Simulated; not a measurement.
# Sharvin conductance of Ag (Fm-3m), part 2 of 3

Wanted: the ballistic conductance of Ag (Fm-3m) along low-index directions, as a figure of merit for narrow wires.

unnamed code; plane-wave DFT, PBE, PAW files; ballistic transport by layer matching (Landauer), zero bias.

So far, lead conductance per cell (G₀): step 3 (current along the normal of (100)) 0.925.

## Step 5: Current along the normal of (111)

System of this step: Ag. The structure is cubic, space group Fm-3m (No. 225). The conventional cell has a = 4.085 Å, b = 4.085 Å, c = 4.085 Å, α = 90.00°, β = 90.00°, γ = 90.00°. Nearest to Ag lie 12 Ag at 2.89 Å. built on the (1 1 1) plane.

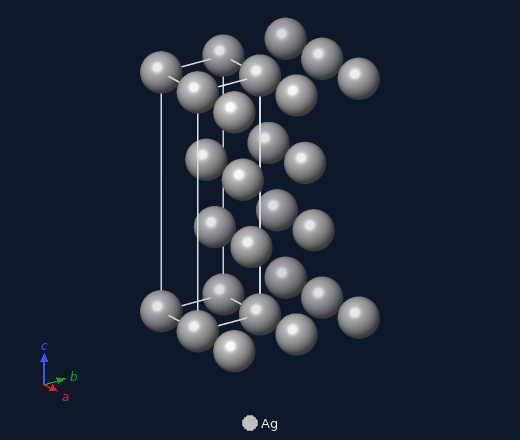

The cell of this step (silver light grey). 2×2×1 cells are drawn. Some periodic images of atoms are drawn too.

Contents of input.yaml:

```yaml
crystal:
  lattice:
    - [2.8888847545, 0.0, 0.0]
    - [-1.4444423773, 2.501847586, 0.0]
    - [0.0, 0.0, 7.0762935743]
  atoms:
    - { symbol: Ag, position: [0.0, 0.0, 0.0] }
    - { symbol: Ag, position: [0.3333333333, 0.6666666667, 0.3333333333] }
    - { symbol: Ag, position: [0.6666666667, 0.3333333333, 0.6666666667] }
hamiltonian:
  xc: pbe
scf:
  occupations: { method: fermi_dirac, width: 0.05 }
kpoints:
  mp_grid: { grid: [16, 16, 6] }
output:
  transmission: { leads: [[0, 0]], kmesh: [36, 36], e_range: [-1.0, 1.0], de: 0.036 }
```

Command:

```
$ dft run input.yaml --threads 2 --pin off --max-ram 4096MiB --backend cpu --events-out ev --progress --plain --runs-dir out
```

Numbers of over 12 decimals in the logs are rounded to 6 here.

Output:

```text
[...]
Crystal: 3 atoms, lattice volume = 51.144 Å³
Basis set: ecut = 420 eV, 995 PW (Γ)
Bands: 35, of which v1, the nominal top of the filled ones, is band 29 counted from 1 (28 counted from 0)
Symmetry: 36 space group operations
[...]
k-points: 162 of 1536
[...]
SCF iter   1: F=—  HF=-22771.632730 eV  |F-HF|=—  |Δ(HF+E_count)|=         —  Δρ=8.66e-4  dr2=6.72e-5  ethr=1.77e-3  ⟨swp⟩=5.7  Hψ=19426  notcnv=0  defer=47
[...]
SCF iter   6: F=-22771.633942 eV  HF=-22771.633942 eV  |F-HF|=3.31e-10  |Δ(HF+E_count)|=  8.59e-10  Δρ=1.40e-6  dr2=6.96e-10  ethr=3.19e-11  ⟨swp⟩=4.3  Hψ=16763  notcnv=0
SCF 1 converged in 6 iterations: F = -22771.633942 eV  dr2 = 6.96e-10
[...]
transmission: 117 of 1143 steps passed
transmission: 234 of 1143 steps passed
[...]
transmission: 1143 of 1143 steps passed
SCF converged after 6 iterations
Free energy (F): -22771.633942 eV
[...]
Internal energy: -22771.627317 eV  (E = F + TS)
E sigma→0 (E₀):  -22771.630630 eV
Entropy (-TS):   -0.006625 eV (-2.208 meV/atom)
Fermi energy:    17.395549 eV
[...]
--- Band table (eV; the first three rows and the last of 162) ---
  k-point 0: bands = [... 25 lower, 14.0429, 14.0429, 14.0429, 14.0430, 14.0430, 25.3361, 25.3361, 33.2429, ... 2 higher]
  k-point 1: bands = [... 25 lower, 13.8365, 13.8365, 14.2359, 14.2359, 15.1900, 23.3826, 27.4291, 32.8616, ... 2 higher]
  k-point 2: bands = [... 25 lower, 13.6721, 13.6721, 14.3713, 14.3713, 16.3497, 21.7459, 29.5662, 32.6089, ... 2 higher]
  k-point 161: bands = [... 25 lower, 14.3569, 14.4506, 20.2252, 20.2252, 21.7497, 22.0979, 22.1195, 22.1195, ... 2 higher]
--- Transmission ---
  basis      : 61 plane waves across, 9 finite elements along
  points     : 127, standing for a mesh of 36 x 36
[...]
crystal 0  : Ag3, at the sites [0, 0], period 7.0763 Å: whole cells are its period
[...]
filled         : 23.3 meV under the level at which it is neutral
    channels       : 8.078704e-1 a spin
[...]
slowest decay  : 0.0231 /Å at (0.3333, 0.1944)
```

It took 5 min on 2 threads of Arm Neoverse N1, shared host; peak memory 0.43 GiB; 9.7 min of CPU time.

This step gave:

| Item | Value |
| --- | --- |
| free energy | -22771.6339 eV |
| energy at zero smearing | -22771.6306 eV |
| Fermi energy | 17.40 eV |
| cell area | 7.228 Å² |
| ballistic conductance of the lead | 8.65e14 S/m² |
| estimated errors of the lead's conductance | 0, 1.3, 1.1 % (band edges, k-mesh, distance from neutral) |
| lead conductance per cell | 0.8073 G₀ |

Per spin. Table of open channels, zone mean, lead by energy, zero at the Fermi level:

```
energy (eV)  open channels, zone mean, lead
     -1.000                           0.686
     -0.784                           0.704
     -0.604                           0.709
     -0.388                           0.789
     -0.208                           0.785
      0.008                           0.808
      0.188                           0.831
      0.404                           0.822
      0.584                           0.850
      0.800                           0.850
```

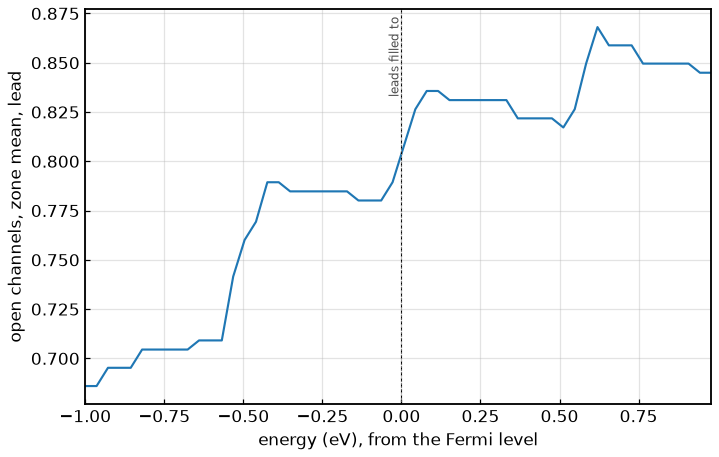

Open channels, zone mean, lead against energy.

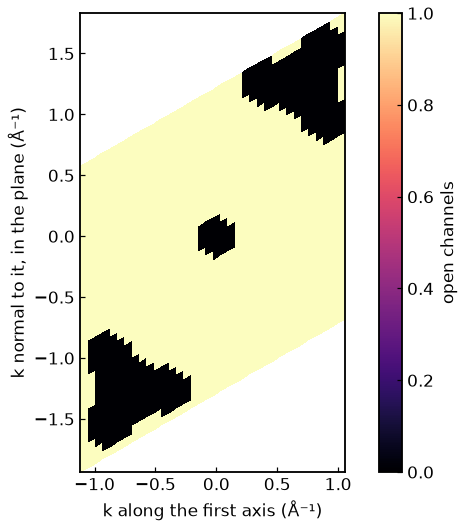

Open channels over k1 and k2. At 0.0080 eV from the Fermi level.

K parallel (0, 0); listed up to 1.5 Å⁻¹. The Im kz of the slowest decaying states by energy, zero at the Fermi level:

| energy (eV) | decay 1 (Å⁻¹) | decay 2 (Å⁻¹) | decay 3 (Å⁻¹) | decay 4 (Å⁻¹) |
| --- | --- | --- | --- | --- |
| -1.000 | 0.734 | 0.979 | 1.09 | - |
| -0.784 | 0.758 | 0.989 | 1.10 | - |
| -0.604 | 0.776 | 0.996 | 1.12 | - |
| -0.388 | 0.0388 | 0.796 | 1.00 | 1.13 |
| -0.208 | 0.0803 | 0.811 | 1.01 | 1.14 |
| 0.008 | 0.108 | 0.827 | 1.02 | 1.16 |
| 0.188 | 0.124 | 0.840 | 1.02 | 1.17 |
| 0.404 | 0.138 | 0.854 | 1.03 | 1.18 |
| 0.584 | 0.147 | 0.864 | 1.03 | 1.19 |
| 0.800 | 0.155 | 0.876 | 1.03 | 1.19 |

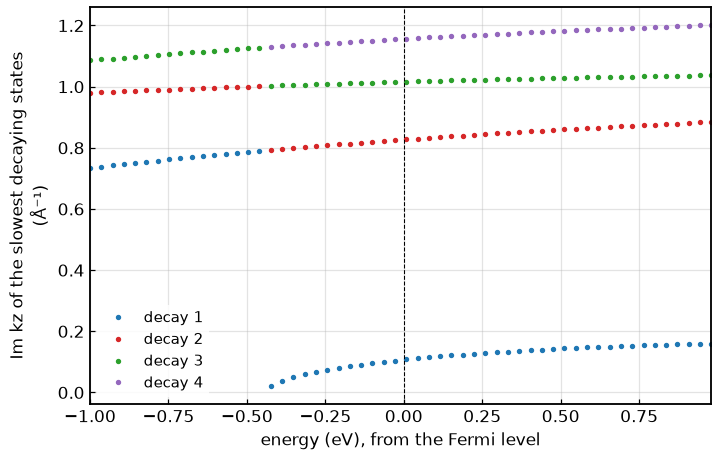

Im kz of the slowest decaying states, plotted against energy.

The ballistic conductance of the lead is 8.7e14 S/m², 4.0 % under the 9.0e14 S/m² of the last finished run.

## Step 6: Current along the normal of (210)

The cell is set up so that its first two vectors span the (210) plane. A perfect crystal passes every channel, so the count of right-moving states at the Fermi level is the result.

This run holds the same structure in another cell (a 2.889 → 5.004 Å, b 2.889 → 4.085 Å, c 7.076 → 2.889 Å, β 90.0 → 106.8°, γ 120.0 → 65.9°).

Contents of input.yaml:

```yaml
crystal:
  lattice:
    - [5.0036951721, 0.0, 0.0]
    - [1.6678983907, 3.7295341811, 0.0]
    - [-0.8339491953, 0.3729534181, 2.7406367166]
  atoms:
    - { symbol: Ag, position: [0.0, 0.0, 0.0] }
    - { symbol: Ag, position: [0.6666666667, 0.6666666667, 0.3333333333] }
    - { symbol: Ag, position: [0.3333333333, 0.3333333333, 0.6666666667] }
hamiltonian:
  xc: pbe
scf:
  occupations: { method: fermi_dirac, width: 0.05 }
kpoints:
  mp_grid: { grid: [9, 11, 14] }
output:
  transmission: { leads: [[0, 0]], kmesh: [22, 26], e_range: [-1.0, 1.0], de: 0.036 }
```

Output:

```text
Warning: crystal.symmetry: narrowed to the stabiliser of the k-point mesh — unitary ops 24 → 6; excluded 18 operations that carry a point of the 9×11×14 mesh (shift [0, 0, 0]) off the mesh (the run samples exactly the mesh kpoints.mp_grid names, as under crystal.symmetry.detect: false, and its converged state has the mesh's symmetry, not the crystal's; ε∞, the Born charges and the force constants of a linear response (`dielectric:` by the response, `phonons.method: dfpt`) are averaged over those of the crystal's operations that the state keeps within a tolerance, where `mesh_tensors`, `unaveraged_element` or `gamma_mean_max_change_ev_ang2` stands beside them; [rest of the remark cut]
Engine: dft, aarch64-unknown-linux-gnu
Pseudopotentials: kind: paw
Pseudopotential: Ag, paw, valence charge 19, recommended cutoff 420 eV (normal), Ag.paw
Functional definition: PBE
  parameter kappa = 0.804
  parameter beta = 0.066725
  exchange = pbe_x(kappa = kappa, mu = beta*pi^2/3)
  correlation = pbe_c(beta = beta)
Crystal: 3 atoms, lattice volume = 51.144 Å³
Basis set: ecut = 420 eV, 1025 PW (Γ)
Bands: 35, of which v1, the nominal top of the filled ones, is band 29 counted from 1 (28 counted from 0)
Symmetry: 6 space group operations
k-points: 694 of 1386
Non-local potential: Ag, projectors of the file, l = 0: 3, l = 1: 2, l = 2: 2, l = 3: 1
PAW form: soft (Blöchl's): semilocal exchange-correlation on the pseudo side does not see the compensation charge
PAW one-centre angular grid: Ag, 590 points (default); XC on 64 Gauss nodes
Initial density: superposition of atomic densities (neutral atoms: chi_scale 0, normalization atom), corrected by the library's trained network
Initial wavefunctions: pseudopotential atomic-orbital guess
Functional: x = pbe(κ = 0.804, μ = 0.219515), c = pbe(β = 0.066725)
SCF iter   1: F=—  HF=-22771.630775 eV  |F-HF|=—  |Δ(HF+E_count)|=         —  Δρ=8.49e-4  dr2=5.49e-5  ethr=1.77e-3  ⟨swp⟩=5.7  Hψ=82735  notcnv=0  defer=259
preconditioner: auto → Kerker (q_TF=auto, 2.778 Å⁻¹)  [metal: Δε(μ)=0.016 eV  Ē_g=11.529 eV  σ=0.050 eV  W_gap=0.08  n_scr=18 (ndim 8)  ℏωp=29.8 eV  f_vac=0.000  D(μ)=0.73/eV (n_scr^D=2)]
SCF iter   2: F=—  HF=-22771.631852 eV  |F-HF|=—  |Δ(HF+E_count)|=   1.08e-3  Δρ=4.81e-4  dr2=2.01e-5  ethr=9.64e-8  ⟨swp⟩=3.0  Hψ=60879  notcnv=0  defer=348
SCF iter   3: F=—  HF=-22771.631974 eV  |F-HF|=—  |Δ(HF+E_count)|=   1.22e-4  Δρ=4.10e-5  dr2=4.25e-7  ethr=3.53e-8  ⟨swp⟩=2.0  Hψ=34829  notcnv=0  defer=348
iter 4 did not close the SCF: its close was put off for the readings that it lacked (scf_convergence_deferred on its scf_iter line)
SCF iter   4: F=-22771.631974 eV  HF=-22771.631974 eV  |F-HF|=7.83e-8  |Δ(HF+E_count)|=   2.19e-7  Δρ=1.82e-5  dr2=7.95e-8  ethr=7.46e-10  ⟨swp⟩=2.2  Hψ=38628  notcnv=0  defer=348
iter 5 did not close the SCF: its close was put off for the readings that it lacked (scf_convergence_deferred on its scf_iter line)
SCF iter   5: F=-22771.631974 eV  HF=-22771.631974 eV  |F-HF|=1.30e-9  |Δ(HF+E_count)|=   8.23e-8  Δρ=4.69e-6  dr2=1.12e-8  ethr=1.40e-10  ⟨swp⟩=2.4  Hψ=33071  notcnv=0  defer=348
SCF iter   6: F=-22771.631974 eV  HF=-22771.631974 eV  |F-HF|=1.31e-10  |Δ(HF+E_count)|=  7.60e-10  Δρ=1.06e-6  dr2=4.86e-10  ethr=1.97e-11  ⟨swp⟩=4.3  Hψ=72914  notcnv=0
SCF 1 converged in 6 iterations: F = -22771.631974 eV  dr2 = 4.86e-10
[...]
transmission: 116 of 1152 steps passed
transmission: 232 of 1152 steps passed
transmission: 348 of 1152 steps passed
transmission: 464 of 1152 steps passed
WARN: the run was ended behind the SCF: a stop after 540 completed steps of the transmission. The result of record stands; what else was asked for is given out only as far as it was finished by then, or is formed of that. The run will not end as completed
SCF converged after 6 iterations
Free energy (F): -22771.631974 eV
Harris-Foulkes:  -22771.631974 eV  (|F-HF|=1.31e-10)
Internal energy: -22771.625888 eV  (E = F + TS)
E sigma→0 (E₀):  -22771.628931 eV
Entropy (-TS):   -0.006086 eV (-2.029 meV/atom)
Fermi energy:    17.386050 eV
--- Per-component energies (eV) ---
  E_band       = -701.899204
  E_kinetic    = 1582.720392
  E_local      = -6580.389225  (includes V_loc(G=0)·N_el)
  E_nonlocal   = 239.599208
  E_hartree    = 2997.843792
  E_xc         = -555.278463
  E_vxc        = -705.639169  (∫ρ·V_xc dr)
  E_paw        = -11705.653761  (= ΣΔE_a)
  E_vpaw       = -1233.879198  (= ΣTr[D̂ρ^β])
  E_aug_tail   = 0.000984  (compensation charges beyond the density's cutoff)
  E_ewald      = -8750.468814
  E_smearing   = -0.006086  (= −TS)
  E_closure    = 0.000000  (closes the sum)
  Σ components = -22771.631974   (vs F -22771.631974, Δ=0.00e0)
--- Band table (eV; the first three rows and the last of 694) ---
  k-point 0: bands = [... 25 lower, 13.6219, 14.1403, 14.1403, 20.5152, 20.5152, 23.1937, 23.1937, 24.8890, ... 2 higher]
  k-point 1: bands = [... 25 lower, 13.6375, 14.1543, 14.2813, 20.0413, 21.2228, 22.8576, 23.7619, 24.7750, ... 2 higher]
  k-point 2: bands = [... 25 lower, 13.6765, 14.2614, 14.4827, 19.7525, 22.1559, 22.8050, 24.5058, 24.7251, ... 2 higher]
  k-point 693: bands = [... 25 lower, 14.2609, 14.3819, 14.5706, 14.7468, 18.7352, 24.8236, 27.4102, 28.0617, ... 2 higher]
Error: SIGTERM received: cancelled by the caller after 540 completed steps of the transmission, in an analysis behind the self-consistent cycle: that cycle's result was reported, and what else the deck asks for behind it is given out only as far as it was finished by then, or is formed of that: a resume of the run directory makes the rest
```

Wall time 39 min (2 threads); peak memory 0.94 GiB.

The run was cut off at the time limit after its SCF cycle had converged; no result of it is taken.

The program's message: “Error: SIGTERM received: cancelled by the caller after 540 completed steps of the transmission, in an analysis behind the self-consistent cycle: that cycle's result was reported, and what else the dec …”

## Step 7: Current along the normal of (221)

System of this step: Ag. The structure is cubic, space group Fm-3m (No. 225). The conventional cell has a = 4.085 Å, b = 4.085 Å, c = 4.085 Å, α = 90.00°, β = 90.00°, γ = 90.00°. Nearest to Ag lie 12 Ag at 2.89 Å. built on the (2 2 1) plane.

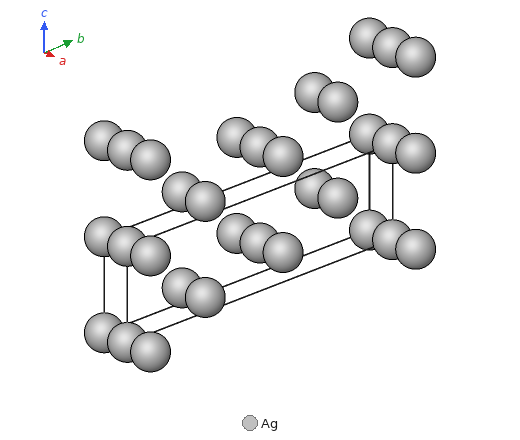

The cell of this step (silver light grey). 2×1×2 cells are drawn. Some periodic images of atoms are drawn too.

Contents of input.yaml:

```yaml
crystal:
  lattice:
    - [2.8888847545, 0.0, 0.0]
    - [0.0, 8.6666542636, 0.0]
    - [0.0, 0.9629615848, 2.7236666667]
  atoms:
    - { symbol: Ag, position: [0.0, 0.0, 0.0] }
    - { symbol: Ag, position: [0.5, 0.25, 0.25] }
    - { symbol: Ag, position: [0.0, 0.5, 0.5] }
    - { symbol: Ag, position: [0.5, 0.75, 0.75] }
hamiltonian:
  xc: pbe
scf:
  occupations: { method: fermi_dirac, width: 0.05 }
kpoints:
  mp_grid: { grid: [14, 5, 14] }
output:
  transmission: { leads: [[0, 0]], kmesh: [32, 12], e_range: [-1.0, 1.0], de: 0.036 }
```

Output:

```text
Warning: crystal.symmetry: narrowed to the stabiliser of the k-point mesh — unitary ops 64 → 16; excluded 48 operations that carry a point of the 14×5×14 mesh (shift [0, 0, 0]) off the mesh (the run samples exactly the mesh kpoints.mp_grid names, as under crystal.symmetry.detect: false, and its converged state has the mesh's symmetry, not the crystal's; ε∞, the Born charges and the force constants of a linear response (`dielectric:` by the response, `phonons.method: dfpt`) are averaged over those of the crystal's operations that the state keeps within a tolerance, where `mesh_tensors`, `unaveraged_element` or `gamma_mean_max_change_ev_ang2` stands beside them; [rest of the remark cut]
Engine: dft, aarch64-unknown-linux-gnu
Pseudopotentials: kind: paw
Pseudopotential: Ag, paw, valence charge 19, recommended cutoff 420 eV (normal), Ag.paw
Functional definition: PBE
  parameter kappa = 0.804
  parameter beta = 0.066725
  exchange = pbe_x(kappa = kappa, mu = beta*pi^2/3)
  correlation = pbe_c(beta = beta)
Crystal: 4 atoms, lattice volume = 68.192 Å³
Basis set: ecut = 420 eV, 1359 PW (Γ)
Bands: 46, of which v1, the nominal top of the filled ones, is band 38 counted from 1 (37 counted from 0)
Symmetry: 16 space group operations
k-points: 288 of 980
Non-local potential: Ag, projectors of the file, l = 0: 3, l = 1: 2, l = 2: 2, l = 3: 1
PAW form: soft (Blöchl's): semilocal exchange-correlation on the pseudo side does not see the compensation charge
PAW one-centre angular grid: Ag, 590 points (default); XC on 64 Gauss nodes
Initial density: superposition of atomic densities (neutral atoms: chi_scale 0, normalization atom), corrected by the library's trained network
Initial wavefunctions: pseudopotential atomic-orbital guess
Functional: x = pbe(κ = 0.804, μ = 0.219515), c = pbe(β = 0.066725)
SCF iter   1: F=—  HF=-30362.173001 eV  |F-HF|=—  |Δ(HF+E_count)|=         —  Δρ=8.58e-4  dr2=7.55e-5  ethr=1.77e-3  ⟨swp⟩=5.7  Hψ=42913  notcnv=0  defer=240
preconditioner: auto → Kerker (q_TF=auto, 2.778 Å⁻¹)  [metal: Δε(μ)=0.022 eV  Ē_g=11.214 eV  σ=0.050 eV  W_gap=0.11  n_scr=26 (ndim 8)  ℏωp=29.8 eV  f_vac=0.000  D(μ)=0.96/eV (n_scr^D=4)]
SCF iter   2: F=—  HF=-30362.174566 eV  |F-HF|=—  |Δ(HF+E_count)|=   1.56e-3  Δρ=4.83e-4  dr2=2.56e-5  ethr=9.93e-8  ⟨swp⟩=3.0  Hψ=32505  notcnv=0  defer=418
SCF iter   3: F=—  HF=-30362.174729 eV  |F-HF|=—  |Δ(HF+E_count)|=   1.63e-4  Δρ=4.45e-5  dr2=6.33e-7  ethr=3.37e-8  ⟨swp⟩=2.0  Hψ=18927  notcnv=0  defer=418
SCF iter   4: F=—  HF=-30362.174730 eV  |F-HF|=—  |Δ(HF+E_count)|=   8.42e-7  Δρ=1.61e-5  dr2=1.03e-7  ethr=8.33e-10  ⟨swp⟩=2.1  Hψ=19310  notcnv=0  defer=418
iter 5 did not close the SCF: its close was put off for the readings that it lacked (scf_convergence_deferred on its scf_iter line)
SCF iter   5: F=-30362.174730 eV  HF=-30362.174730 eV  |F-HF|=3.78e-9  |Δ(HF+E_count)|=   7.59e-8  Δρ=3.92e-6  dr2=9.83e-9  ethr=1.36e-10  ⟨swp⟩=2.1  Hψ=18178  notcnv=0  defer=418
SCF iter   6: F=-30362.174730 eV  HF=-30362.174730 eV  |F-HF|=3.27e-11  |Δ(HF+E_count)|=  4.40e-10  Δρ=1.44e-6  dr2=1.02e-9  ethr=1.29e-11  ⟨swp⟩=5.1  Hψ=42818  notcnv=0
SCF 1 converged in 6 iterations: F = -30362.174730 eV  dr2 = 1.02e-9
[...]
transmission: 48 of 476 steps passed
transmission: 96 of 476 steps passed
transmission: 144 of 476 steps passed
```

It took 27 min on 2 threads; peak memory 0.8 GiB.

The run was cut off at the time limit after its SCF cycle had converged; no result of it is taken.

## Step 8: Sums over the Fermi surface

This step: plane-wave DFT, PBE, PAW files; ballistic transport by layer matching (Landauer), zero bias; Drude sums at 300 K from the states by energy.

This step gave:

```yaml
neutral_level: -0.06385 eV from the run's Fermi level
dos_at_the_fermi_level: 0.2664 states/eV a cell
dos_at_the_fermi_level_per_atom: 0.2664 states/eV an atom
plasma_energies: 9.138, 9.138, 9.138 eV
r_m_s_fermi_speed: 1429952 m/s
resistivity_x_relaxation_time_principal_values: 5.86e-22, 5.86e-22, 5.86e-22 Ω m s
resistivity_x_relaxation_time: 5.86e-22 Ω m s
```

Conductivity over relaxation time, 300 K, Cartesian axes of the cell (S/(m s)):

```
1706540000000000131072                      0                      0
                     0 1706540000000000131072                      0
                     0                      0 1706540000000000131072
```

Table of density of states, thermal kernel of 300 K by energy, zero at the neutral level; read off at these points:

```
energy (eV)  density of states, thermal kernel of 300 K (states/eV a cell)
      -1.40                                                          0.227
      -1.20                                                          0.231
      -1.00                                                          0.236
      -0.80                                                          0.242
      -0.60                                                          0.250
      -0.40                                                          0.265
      -0.20                                                          0.266
      -0.10                                                          0.266
       0.00                                                          0.266
       0.20                                                          0.266
       0.40                                                          0.265
       0.60                                                          0.264
       0.80                                                          0.262
       1.00                                                          0.261
       1.20                                                          0.259
       1.40                                                          0.260
```

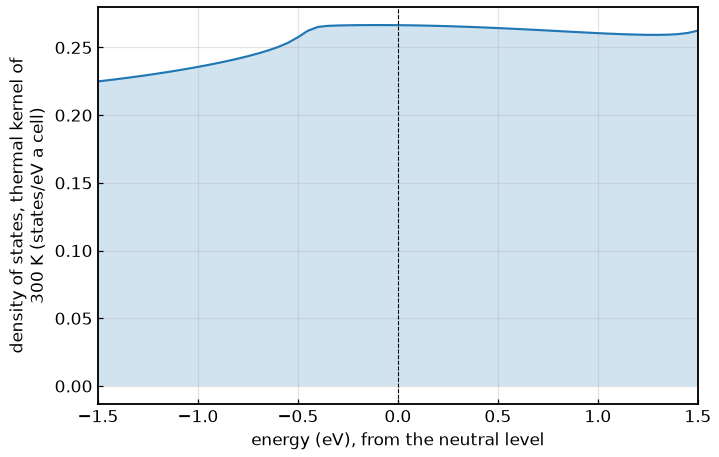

Density of states, thermal kernel of 300 K against energy.

Table of squared plasma energy, xx = yy = zz by chemical potential, zero at the neutral level:

```
chemical potential (eV)  squared plasma energy, xx = yy = zz (eV²)
                  -1.50                                       55.6
                  -1.25                                       60.8
                  -1.00                                       66.0
                  -0.75                                       71.0
                  -0.50                                       75.7
                  -0.25                                       79.9
                   0.00                                       83.5
                   0.25                                       86.5
                   0.50                                       89.0
                   0.75                                       90.9
                   1.00                                       92.3
                   1.25                                       93.0
                   1.50                                       93.1
```

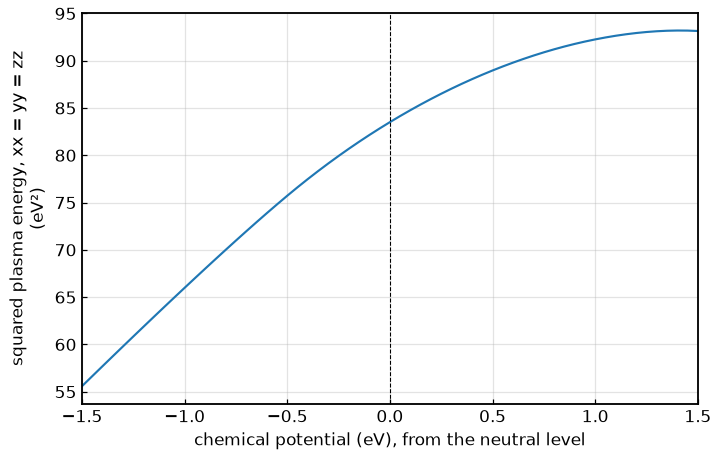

Squared plasma energy, xx = yy = zz, plotted against chemical potential.

The last column is rho x lambda for a spherical Fermi surface alone. Sharvin, by row:

| run | G per area (S/m²) | 0.75 / (G per area) (Ω m²) |
| --- | --- | --- |
| hkl100 | 8.58e14 | 8.74e-16 |
| hkl110 | 9.01e14 | 8.32e-16 |
| hkl111 | 8.65e14 | 8.67e-16 |

[end of part 2 of 3]

[Logs are printed without paths, hosts, clocks, repeated set-up lines and the standing remarks that a program may print on its own settings, such as how far it seeks lower states.]

[Hosts, paths, dates, database ids (printed as entryN), source tags and the programs' standing remarks are cut or masked in the printed files.]
